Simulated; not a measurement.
# SiGeP (doublet): PBE, r2SCAN, PBE0, B3LYP, wB97M-V, B2PLYP, RPA-PBE over vertical spin and charge gaps, cc-pVTZ

Aim: run SiGeP (doublet) with these functionals over vertical spin and charge gaps, and hold them against the top wave-function level at the same points.

Method: cc-pVTZ, all electrons in the functionals, frozen cores in the correlation of double hybrids and RPA; program: unnamed code, Gaussian basis.

The runs, in order: PBE, r2SCAN, PBE0, B3LYP, wB97M-V, B2PLYP, RPA-PBE, at charge 0, doublet; charge 0, quartet; charge 1, singlet; charge 1, triplet.

4 further runs of the same task are left out: 4 set aside as unsound or not needed.

## Step 1: The system

The geometry is a PBE0/def2-TZVP stationary point (not a proven minimum). No spin-orbit coupling is included. The filled d shell of Ge may be among the frozen orbitals whatever the setting's name suggests; the logs give the count.

3 atoms, charge 0, spin multiplicity 2.

Atoms are counted from 1 here; the program's logs count them from 0.

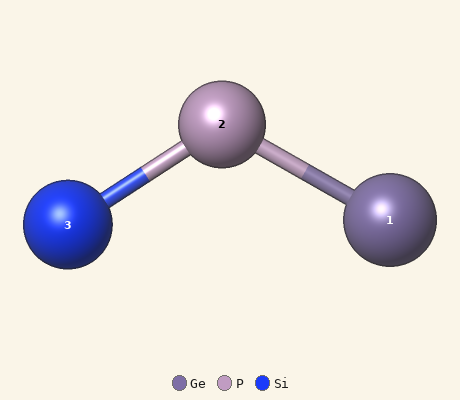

The structure; germanium purple, phosphorus pink, silicon blue; atoms are numbered from 1 in the order of the file.

As a file:

```xyz
3
GePSi
Ge    0.0000    0.1638    1.2399
P     0.0000   -0.7938   -0.7317
Si    0.0000    0.4519   -2.3999
```

No dispersion term is added; wB97M-V holds VV10 nonlocal correlation. B3LYP takes the VWN-RPA correlation.

The geometry shown and the zero of energy belong to the point charge 0, doublet. The yardstick, UCCSD(T), and other wave-function levels (R restricted, U unrestricted, valence and pair active spaces) come from earlier runs.

## Step 2: PBE, charge 0, doublet

Input file in.yaml:

```yaml
crystal:
  periodic: [false, false, false]
  atoms:
    - {symbol: Ge, position_ang: [0.000000, 0.163769, 1.239903]}
    - {symbol: P, position_ang: [0.000000, -0.793827, -0.731696]}
    - {symbol: Si, position_ang: [0.000000, 0.451892, -2.399927]}
basis:
  gaussian: {orbitals: cc-pVTZ}
magnetization: {spin_polarized: true, initial_magnetization: 1}
hamiltonian: {xc: {name: PBE}}
output: {orbitals: {seedname: orbitals}}
```

The run is started by

```console
dft run in.yaml --threads 2 --pin off --events-out ev --progress --plain --max-ram 23808MiB --backend cuda --devices 0, --max-vram 18GiB
```

What it wrote (excerpt; [...] marks lines left out):

```text
Functional definition: PBE
  name "PBE"
  cite "Perdew, Burke & Ernzerhof, Phys. Rev. Lett. 77, 3865 (1996) doi:10.1103/PhysRevLett.77.3865"
  parent pbe
[...]
897 factors; their error is unknown
[...]
mean field -73667.80371996 eV, -2707.2418528777 hartree, gradient 1.5e-5 eV, S^2 0.767651; 7 other end points of the search recorded, 0 dependent functions left out
reference -73667.80374951 eV, -2707.2418539637 hartree; 31, 30 occupied and 80, 81 virtual orbitals, 897 factors
Total energy: -73667.80374951 eV, -2707.2418539637 hartree
```

It took 3.8 s on 1 × H100 (card shared with other runs) with 2 threads of AMD EPYC 7R13, shared host; peak host memory 0.79 GiB.

From the report: ⟨S²⟩ of the determinant 0.768 (pure doublet: 0.75).

## Step 3: PBE, charge 0, quartet

Changes to in.yaml since step 2:

```diff
@@ -8,3 +8,3 @@
   gaussian: {orbitals: cc-pVTZ}
-magnetization: {spin_polarized: true, initial_magnetization: 1}
+magnetization: {spin_polarized: true, initial_magnetization: 3}
 hamiltonian: {xc: {name: PBE}}
```

The command is unchanged.

What it wrote (excerpt; [...] marks lines left out):

```text
Functional definition: PBE
  name "PBE"
  cite "Perdew, Burke & Ernzerhof, Phys. Rev. Lett. 77, 3865 (1996) doi:10.1103/PhysRevLett.77.3865"
  parent pbe
[...]
897 factors; their error is unknown
[...]
mean field -73665.56045240 eV, -2707.1594143154 hartree, gradient 3.1e-6 eV, S^2 3.782474; 6 other end points of the search recorded, 0 dependent functions left out
reference -73665.56048415 eV, -2707.1594154822 hartree; 32, 29 occupied and 79, 82 virtual orbitals, 897 factors
Total energy: -73665.56048415 eV, -2707.1594154822 hartree
```

Run time: 3.3 s. Hardware: 1 × H100 (card shared with other runs) with 2 threads of AMD EPYC 7R13, shared host; peak host memory 0.8 GiB.

From the report: ⟨S²⟩ of the determinant 3.782 (pure quartet: 3.75).

From charge 0, doublet: +51.7 kcal/mol.

## Step 4: PBE, charge 1, singlet

Changes to in.yaml since step 3:

```diff
@@ -8,3 +8,3 @@
   gaussian: {orbitals: cc-pVTZ}
-magnetization: {spin_polarized: true, initial_magnetization: 3}
+total_charge: 1
 hamiltonian: {xc: {name: PBE}}
```

The run is started by

```console
dft run in.yaml --threads 1 --pin off --events-out ev --progress --plain --max-ram 3968MiB --backend cpu
```

What it wrote (excerpt; [...] marks lines left out):

```text
Functional definition: PBE
  name "PBE"
  cite "Perdew, Burke & Ernzerhof, Phys. Rev. Lett. 77, 3865 (1996) doi:10.1103/PhysRevLett.77.3865"
  parent pbe
[...]
897 factors; their error is unknown
[...]
mean field -73661.00998006 eV, -2706.9921875412 hartree, gradient 2.6e-5 eV, S^2 0.000000; 0 other end points of the search recorded, 0 dependent functions left out
reference -73661.01001296 eV, -2706.9921887503 hartree; 30, 30 occupied and 81, 81 virtual orbitals, 897 factors
Total energy: -73661.01001296 eV, -2706.9921887503 hartree
```

It took 1.5 s on 1 thread of AMD EPYC 7R13, shared host.

From charge 0, doublet: +156.7 kcal/mol.

## Step 5: PBE, charge 1, triplet

Changes to in.yaml since step 4:

```diff
@@ -9,2 +9,3 @@
 total_charge: 1
+magnetization: {spin_polarized: true, initial_magnetization: 2}
 hamiltonian: {xc: {name: PBE}}
```

The run is started by

```console
dft run in.yaml --threads 2 --pin off --events-out ev --progress --plain --max-ram 23808MiB --backend cuda --devices 0, --max-vram 18GiB
```

What it wrote (excerpt; [...] marks lines left out):

```text
Functional definition: PBE
  name "PBE"
  cite "Perdew, Burke & Ernzerhof, Phys. Rev. Lett. 77, 3865 (1996) doi:10.1103/PhysRevLett.77.3865"
  parent pbe
[...]
897 factors; their error is unknown
[...]
mean field -73658.86796412 eV, -2706.9134699075 hartree, gradient 8.3e-6 eV, S^2 2.006392; 25 other end points of the search recorded, 0 dependent functions left out
reference -73658.86799764 eV, -2706.9134711395 hartree; 31, 29 occupied and 80, 82 virtual orbitals, 897 factors
Total energy: -73658.86799764 eV, -2706.9134711395 hartree
```

Wall time 8 s (1 × H100 (card shared with other runs) with 2 threads of AMD EPYC 7R13, shared host); peak host memory 0.8 GiB.

From the report: ⟨S²⟩ of the determinant 2.006 (pure triplet: 2.00).

From charge 0, doublet: +206.1 kcal/mol.

## Step 6: r2SCAN, charge 0, doublet

Input file in.yaml:

```yaml
crystal:
  periodic: [false, false, false]
  atoms:
    - {symbol: Ge, position_ang: [0.000000, 0.163769, 1.239903]}
    - {symbol: P, position_ang: [0.000000, -0.793827, -0.731696]}
    - {symbol: Si, position_ang: [0.000000, 0.451892, -2.399927]}
basis:
  gaussian: {orbitals: cc-pVTZ}
magnetization: {spin_polarized: true, initial_magnetization: 1}
hamiltonian: {xc: {name: r2SCAN}}
output: {forces: true}
```

Same command.

What it wrote:

```text
Functional definition: r2SCAN
  name "r2SCAN"
  cite "Furness, Kaplan, Ning, Perdew & Sun, J. Phys. Chem. Lett. 11, 8208 (2020) doi:10.1021/acs.jpclett.0c02405"
  cite "Furness, Kaplan, Ning, Perdew & Sun, J. Phys. Chem. Lett. 11, 9248 (2020) doi:10.1021/acs.jpclett.0c03077"
  parent r2scan
  parameter k0 = 0.174
  parameter k1 = 0.065
  parameter a1 = 4.9479
  exchange = r2scan_x(k0 = k0, k1 = k1, a1 = a1)
  correlation = r2scan_c
897 factors; their error is unknown
mean field evaluation 1: about -73680.3146 eV, gradient 1.9e1 eV
mean field evaluation 2: about -73663.4325 eV, gradient 4.9e1 eV
mean field evaluation 4: about -73681.7443 eV, gradient 1.0e1 eV
mean field evaluation 8: about -73682.6874 eV, gradient 9.8e-2 eV
mean field evaluation 16: about -73682.6577 eV, gradient 1.3e-3 eV
mean field evaluation 32: about -73682.0125 eV, gradient 9.3e-1 eV
mean field evaluation 64: about -73682.5082 eV, gradient 3.1e0 eV
mean field -73682.65765791 eV, -2707.7877250288 hartree, gradient 1.7e-5 eV, S^2 0.794572; 7 other end points of the search recorded, 0 dependent functions left out
the calculation of the forces begins
reference -73682.65766969 eV, -2707.7877254618 hartree; 31, 30 occupied and 80, 81 virtual orbitals, 897 factors
Total energy: -73682.65766969 eV, -2707.7877254618 hartree
Atom 0 at     0.000000     0.163769     1.239903 Å, force    -0.000000    -0.028418     0.009499 eV/Å
Atom 1 at     0.000000    -0.793827    -0.731696 Å, force     0.000000    -0.079374     0.187134 eV/Å
Atom 2 at     0.000000     0.451892    -2.399927 Å, force     0.000000     0.107793    -0.196632 eV/Å
Dipole moment:     0.000000     0.130169     0.110081 e Å
```

It took 11 s on 1 × H100 (card shared with other runs) with 2 threads of AMD EPYC 7R13, shared host; peak host memory 0.83 GiB.

From the report: ⟨S²⟩ of the determinant 0.795 (pure doublet: 0.75).

## Step 7: r2SCAN, charge 0, quartet

Changes to in.yaml since step 6:

```diff
@@ -8,3 +8,3 @@
   gaussian: {orbitals: cc-pVTZ}
-magnetization: {spin_polarized: true, initial_magnetization: 1}
+magnetization: {spin_polarized: true, initial_magnetization: 3}
 hamiltonian: {xc: {name: r2SCAN}}
```

Launched as before.

What it wrote:

```text
Functional definition: r2SCAN
  name "r2SCAN"
  cite "Furness, Kaplan, Ning, Perdew & Sun, J. Phys. Chem. Lett. 11, 8208 (2020) doi:10.1021/acs.jpclett.0c02405"
  cite "Furness, Kaplan, Ning, Perdew & Sun, J. Phys. Chem. Lett. 11, 9248 (2020) doi:10.1021/acs.jpclett.0c03077"
  parent r2scan
  parameter k0 = 0.174
  parameter k1 = 0.065
  parameter a1 = 4.9479
  exchange = r2scan_x(k0 = k0, k1 = k1, a1 = a1)
  correlation = r2scan_c
897 factors; their error is unknown
mean field evaluation 1: about -73677.9201 eV, gradient 1.9e1 eV
mean field evaluation 2: about -73659.6196 eV, gradient 4.8e1 eV
mean field evaluation 4: about -73674.2518 eV, gradient 2.4e1 eV
mean field evaluation 8: about -73680.5029 eV, gradient 1.8e0 eV
mean field evaluation 16: about -73680.5232 eV, gradient 6.5e-2 eV
mean field evaluation 32: about -73680.5240 eV, gradient 1.2e-4 eV
mean field evaluation 64: about -73680.5240 eV, gradient 2.4e-6 eV
mean field evaluation 96: about -73679.4462 eV, gradient 7.0e0 eV
mean field evaluation 128: about -73680.4059 eV, gradient 2.8e0 eV
mean field evaluation 160: about -73680.1750 eV, gradient 3.9e-1 eV
mean field -73680.52401278 eV, -2707.7093150166 hartree, gradient 1.9e-6 eV, S^2 3.811023; 6 other end points of the search recorded, 0 dependent functions left out
the calculation of the forces begins
reference -73680.52402493 eV, -2707.7093154631 hartree; 32, 29 occupied and 79, 82 virtual orbitals, 897 factors
Total energy: -73680.52402493 eV, -2707.7093154631 hartree
Atom 0 at     0.000000     0.163769     1.239903 Å, force     0.000000     0.148745     0.255714 eV/Å
Atom 1 at     0.000000    -0.793827    -0.731696 Å, force     0.000000    -0.672342     0.406622 eV/Å
Atom 2 at     0.000000     0.451892    -2.399927 Å, force     0.000000     0.523597    -0.662336 eV/Å
Dipole moment:     0.000000     0.203773     0.131133 e Å
```

Run time: 7.5 s. Hardware: 1 × H100 (card shared with other runs) with 2 threads of AMD EPYC 7R13, shared host; peak host memory 0.83 GiB.

From the report: ⟨S²⟩ of the determinant 3.811 (pure quartet: 3.75).

From charge 0, doublet: +49.2 kcal/mol.

## Step 8: r2SCAN, charge 1, singlet

Changes to in.yaml since step 7:

```diff
@@ -8,3 +8,3 @@
   gaussian: {orbitals: cc-pVTZ}
-magnetization: {spin_polarized: true, initial_magnetization: 3}
+total_charge: 1
 hamiltonian: {xc: {name: r2SCAN}}
```

The run is started by

```console
dft run in.yaml --threads 1 --pin off --events-out ev --progress --plain --max-ram 3968MiB --backend cpu
```

What it wrote (excerpt; [...] marks lines left out):

```text
Functional definition: r2SCAN
  name "r2SCAN"
  cite "Furness, Kaplan, Ning, Perdew & Sun, J. Phys. Chem. Lett. 11, 8208 (2020) doi:10.1021/acs.jpclett.0c02405"
  cite "Furness, Kaplan, Ning, Perdew & Sun, J. Phys. Chem. Lett. 11, 9248 (2020) doi:10.1021/acs.jpclett.0c03077"
  parent r2scan
[...]
897 factors; their error is unknown
[...]
reference -73675.66226819 eV, -2707.5306491983 hartree; 30, 30 occupied and 81, 81 virtual orbitals, 897 factors
Total energy: -73675.66226819 eV, -2707.5306491983 hartree
Atom 0 at     0.000000     0.163769     1.239903 Å, force    -0.000000     0.090452    -0.178466 eV/Å
Atom 1 at     0.000000    -0.793827    -0.731696 Å, force     0.000000    -0.494788     0.439593 eV/Å
Atom 2 at     0.000000     0.451892    -2.399927 Å, force    -0.000000     0.404336    -0.261127 eV/Å
Dipole moment:     0.000000     0.252267    -0.313399 e Å
```

Run time: 4.1 s. Hardware: 1 thread of AMD EPYC 7R13, shared host.

From charge 0, doublet: +161.3 kcal/mol.

## Step 9: r2SCAN, charge 1, triplet

Changes to in.yaml since step 8:

```diff
@@ -9,3 +9,3 @@
 total_charge: 1
+magnetization: {spin_polarized: true, initial_magnetization: 2}
 hamiltonian: {xc: {name: r2SCAN}}
-output: {forces: true}
```

The run is started by

```console
dft run in.yaml --threads 2 --pin off --events-out ev --progress --plain --max-ram 23808MiB --backend cuda --devices 0, --max-vram 18GiB
```

What it wrote (excerpt; [...] marks lines left out):

```text
Functional definition: r2SCAN
  name "r2SCAN"
  cite "Furness, Kaplan, Ning, Perdew & Sun, J. Phys. Chem. Lett. 11, 8208 (2020) doi:10.1021/acs.jpclett.0c02405"
  cite "Furness, Kaplan, Ning, Perdew & Sun, J. Phys. Chem. Lett. 11, 9248 (2020) doi:10.1021/acs.jpclett.0c03077"
  parent r2scan
[...]
897 factors; their error is unknown
[...]
mean field -73673.68130825 eV, -2707.4578502636 hartree, gradient 8.5e-6 eV, S^2 2.016602; 15 other end points of the search recorded, 0 dependent functions left out
reference -73673.68132122 eV, -2707.4578507399 hartree; 31, 29 occupied and 80, 82 virtual orbitals, 897 factors
Total energy: -73673.68132122 eV, -2707.4578507399 hartree
```

Wall time 9.5 s (1 × H100 (card shared with other runs) with 2 threads of AMD EPYC 7R13, shared host); peak host memory 0.83 GiB.

From the report: ⟨S²⟩ of the determinant 2.017 (pure triplet: 2.00).

From charge 0, doublet: +207.0 kcal/mol.

## Step 10: PBE0, charge 0, doublet

Changes to in.yaml since step 9:

```diff
@@ -8,4 +8,4 @@
   gaussian: {orbitals: cc-pVTZ}
-total_charge: 1
-magnetization: {spin_polarized: true, initial_magnetization: 2}
-hamiltonian: {xc: {name: r2SCAN}}
+magnetization: {spin_polarized: true, initial_magnetization: 1}
+hamiltonian: {xc: {name: PBE0}}
+output: {forces: true, orbitals: {seedname: orbitals}}
```

Launched as before.

What it wrote:

```text
Functional definition: PBE0
  name "PBE0"
  cite "Adamo & Barone, J. Chem. Phys. 110, 6158 (1999) doi:10.1063/1.478522"
  cite "Perdew, Burke & Ernzerhof, Phys. Rev. Lett. 77, 3865 (1996) doi:10.1103/PhysRevLett.77.3865"
  parent pbe
  parameter a = 0.25
  parameter kappa = 0.804
  parameter beta = 0.06672455060314922
  exchange = (1 - a)*pbe_x(kappa = kappa, mu = beta*pi^2/3) + a*exact_x
  correlation = pbe_c(beta = beta)
699 factors; integrals over basis functions are off by at most 1.1e-3 eV
mean field evaluation 1: about -73668.3442 eV, gradient 1.7e1 eV
mean field evaluation 2: about -73661.7308 eV, gradient 3.4e1 eV
mean field evaluation 4: about -73670.1847 eV, gradient 4.1e0 eV
mean field evaluation 8: about -73670.3945 eV, gradient 1.7e-1 eV
mean field evaluation 16: about -73670.3956 eV, gradient 2.7e-3 eV
mean field evaluation 32: about -73670.2978 eV, gradient 7.3e-1 eV
mean field -73670.39556823 eV, -2707.3371015447 hartree, gradient 1.8e-5 eV, S^2 0.798316; 4 other end points of the search recorded, 0 dependent functions left out
the calculation of the forces begins
reference -73670.39559061 eV, -2707.3371023671 hartree; 31, 30 occupied and 80, 81 virtual orbitals, 699 factors
Total energy: -73670.39559061 eV, -2707.3371023671 hartree
Atom 0 at     0.000000     0.163769     1.239903 Å, force     0.000000     0.019595     0.046778 eV/Å
Atom 1 at     0.000000    -0.793827    -0.731696 Å, force     0.000000    -0.086477     0.047734 eV/Å
Atom 2 at     0.000000     0.451892    -2.399927 Å, force    -0.000000     0.066882    -0.094512 eV/Å
Dipole moment:     0.000000     0.150266     0.112170 e Å
```

It took 3.9 s on 1 × H100 (card shared with other runs) with 2 threads of AMD EPYC 7R13, shared host; peak host memory 0.79 GiB.

From the report: ⟨S²⟩ of the determinant 0.798 (pure doublet: 0.75).

## Step 11: PBE0, charge 0, quartet

Changes to in.yaml since step 10:

```diff
@@ -8,3 +8,3 @@
   gaussian: {orbitals: cc-pVTZ}
-magnetization: {spin_polarized: true, initial_magnetization: 1}
+magnetization: {spin_polarized: true, initial_magnetization: 3}
 hamiltonian: {xc: {name: PBE0}}
```

Launched as before.

What it wrote:

```text
Functional definition: PBE0
  name "PBE0"
  cite "Adamo & Barone, J. Chem. Phys. 110, 6158 (1999) doi:10.1063/1.478522"
  cite "Perdew, Burke & Ernzerhof, Phys. Rev. Lett. 77, 3865 (1996) doi:10.1103/PhysRevLett.77.3865"
  parent pbe
  parameter a = 0.25
  parameter kappa = 0.804
  parameter beta = 0.06672455060314922
  exchange = (1 - a)*pbe_x(kappa = kappa, mu = beta*pi^2/3) + a*exact_x
  correlation = pbe_c(beta = beta)
699 factors; integrals over basis functions are off by at most 1.1e-3 eV
mean field evaluation 1: about -73666.0199 eV, gradient 1.6e1 eV
mean field evaluation 2: about -73661.1752 eV, gradient 3.0e1 eV
mean field evaluation 4: about -73667.9923 eV, gradient 1.8e0 eV
mean field evaluation 8: about -73668.1430 eV, gradient 5.8e-1 eV
mean field evaluation 16: about -73668.2102 eV, gradient 8.7e-2 eV
mean field evaluation 32: about -73668.2119 eV, gradient 1.6e-4 eV
mean field evaluation 64: about -73668.1926 eV, gradient 9.1e-1 eV
mean field -73668.21185638 eV, -2707.2568516146 hartree, gradient 7.9e-6 eV, S^2 3.812388; 6 other end points of the search recorded, 0 dependent functions left out
the calculation of the forces begins
reference -73668.21188066 eV, -2707.2568525068 hartree; 32, 29 occupied and 79, 82 virtual orbitals, 699 factors
Total energy: -73668.21188066 eV, -2707.2568525068 hartree
Atom 0 at     0.000000     0.163769     1.239903 Å, force     0.000000     0.309769     0.347011 eV/Å
Atom 1 at     0.000000    -0.793827    -0.731696 Å, force    -0.000000    -0.967967     0.310909 eV/Å
Atom 2 at     0.000000     0.451892    -2.399927 Å, force    -0.000000     0.658198    -0.657919 eV/Å
Dipole moment:     0.000000     0.182692     0.162848 e Å
```

Wall time 3.2 s (1 × H100 (card shared with other runs) with 2 threads of AMD EPYC 7R13, shared host); peak host memory 0.79 GiB.

From the report: ⟨S²⟩ of the determinant 3.812 (pure quartet: 3.75).

From charge 0, doublet: +50.4 kcal/mol.

## Step 12: PBE0, charge 1, singlet

Changes to in.yaml since step 11:

```diff
@@ -8,3 +8,3 @@
   gaussian: {orbitals: cc-pVTZ}
-magnetization: {spin_polarized: true, initial_magnetization: 3}
+total_charge: 1
 hamiltonian: {xc: {name: PBE0}}
```

The run is started by

```console
dft run in.yaml --threads 1 --pin off --events-out ev --progress --plain --max-ram 3968MiB --backend cpu
```

What it wrote (excerpt; [...] marks lines left out):

```text
Functional definition: PBE0
  name "PBE0"
  cite "Adamo & Barone, J. Chem. Phys. 110, 6158 (1999) doi:10.1063/1.478522"
  cite "Perdew, Burke & Ernzerhof, Phys. Rev. Lett. 77, 3865 (1996) doi:10.1103/PhysRevLett.77.3865"
  parent pbe
[...]
982 factors; their error is unknown
[...]
mean field -73663.51984941 eV, -2707.0844235388 hartree, gradient 3.8e-5 eV, S^2 0.000000; 0 other end points of the search recorded, 0 dependent functions left out
[...]
reference -73663.51987405 eV, -2707.0844244442 hartree; 30, 30 occupied and 81, 81 virtual orbitals, 982 factors
Total energy: -73663.51987405 eV, -2707.0844244442 hartree
Atom 0 at     0.000000     0.163769     1.239903 Å, force    -0.000000     0.113153    -0.199498 eV/Å
Atom 1 at     0.000000    -0.793827    -0.731696 Å, force    -0.000000    -0.474424     0.350859 eV/Å
Atom 2 at     0.000000     0.451892    -2.399927 Å, force     0.000000     0.361272    -0.151361 eV/Å
Dipole moment:     0.000000     0.282284    -0.292417 e Å
```

It took 2.7 s on 1 thread of AMD EPYC 7R13, shared host; peak memory 0.26 GiB.

From charge 0, doublet: +158.6 kcal/mol.

The fields below are evaluated on a grid from the run's orbitals.

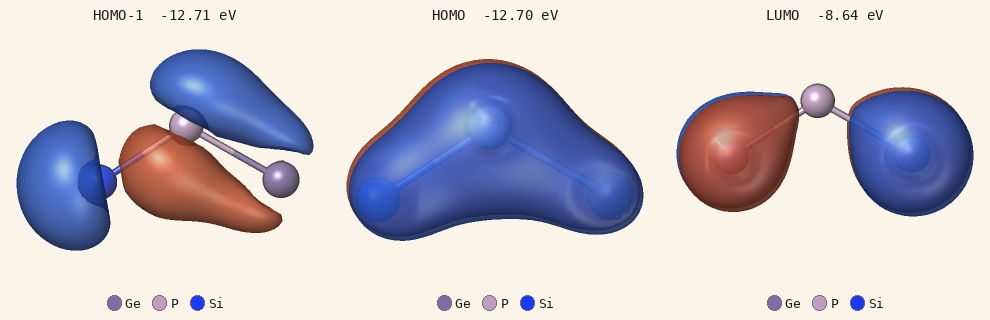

Frontier orbitals at PBE0/cc-pVTZ; each surface holds 70 % of the orbital's density, blue and red mark the sign.

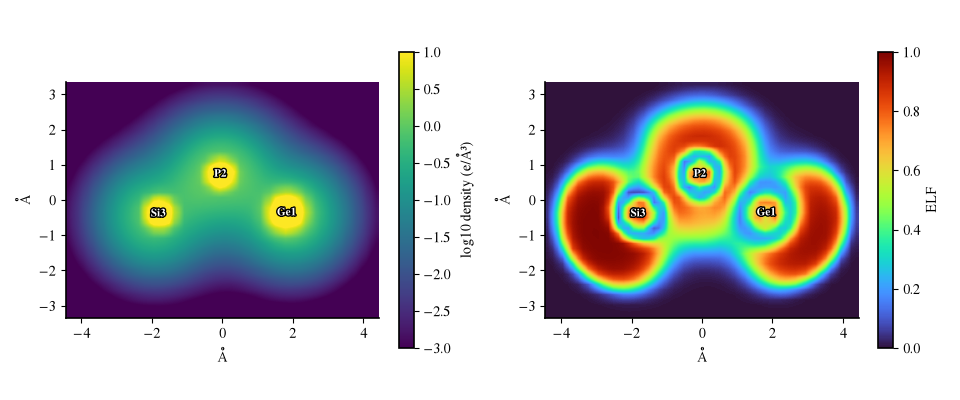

Density (left) and ELF (right) in a plane through or near 3 of the atoms.

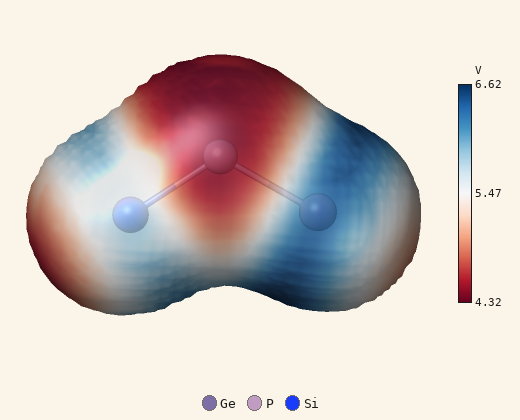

The potential that a unit positive charge feels on the 0.002 e/bohr³ surface, from 4.32 V near P2 to 6.62 V near Ge1.

## Step 13: PBE0, charge 1, triplet

Changes to in.yaml since step 12:

```diff
@@ -9,3 +9,4 @@
 total_charge: 1
+magnetization: {spin_polarized: true, initial_magnetization: 2}
 hamiltonian: {xc: {name: PBE0}}
-output: {forces: true, orbitals: {seedname: orbitals}}
+output: {orbitals: {seedname: orbitals}}
```

The run is started by

```console
dft run in.yaml --threads 2 --pin off --events-out ev --progress --plain --max-ram 23808MiB --backend cuda --devices 0, --max-vram 18GiB
```

What it wrote (excerpt; [...] marks lines left out):

```text
Functional definition: PBE0
  name "PBE0"
  cite "Adamo & Barone, J. Chem. Phys. 110, 6158 (1999) doi:10.1063/1.478522"
  cite "Perdew, Burke & Ernzerhof, Phys. Rev. Lett. 77, 3865 (1996) doi:10.1103/PhysRevLett.77.3865"
  parent pbe
[...]
699 factors; integrals over basis functions are off by at most 1.1e-3 eV
[...]
mean field -73661.49252574 eV, -2707.0099207679 hartree, gradient 2.7e-6 eV, S^2 2.010337; 9 other end points of the search recorded, 0 dependent functions left out
reference -73661.49255105 eV, -2707.0099216981 hartree; 31, 29 occupied and 80, 82 virtual orbitals, 699 factors
Total energy: -73661.49255105 eV, -2707.0099216981 hartree
```

Run time: 2.6 s. Hardware: 1 × H100 (card shared with other runs) with 2 threads of AMD EPYC 7R13, shared host; peak host memory 0.79 GiB.

From the report: ⟨S²⟩ of the determinant 2.010 (pure triplet: 2.00).

From charge 0, doublet: +205.3 kcal/mol.

(Part 1 of 3 ends here.)
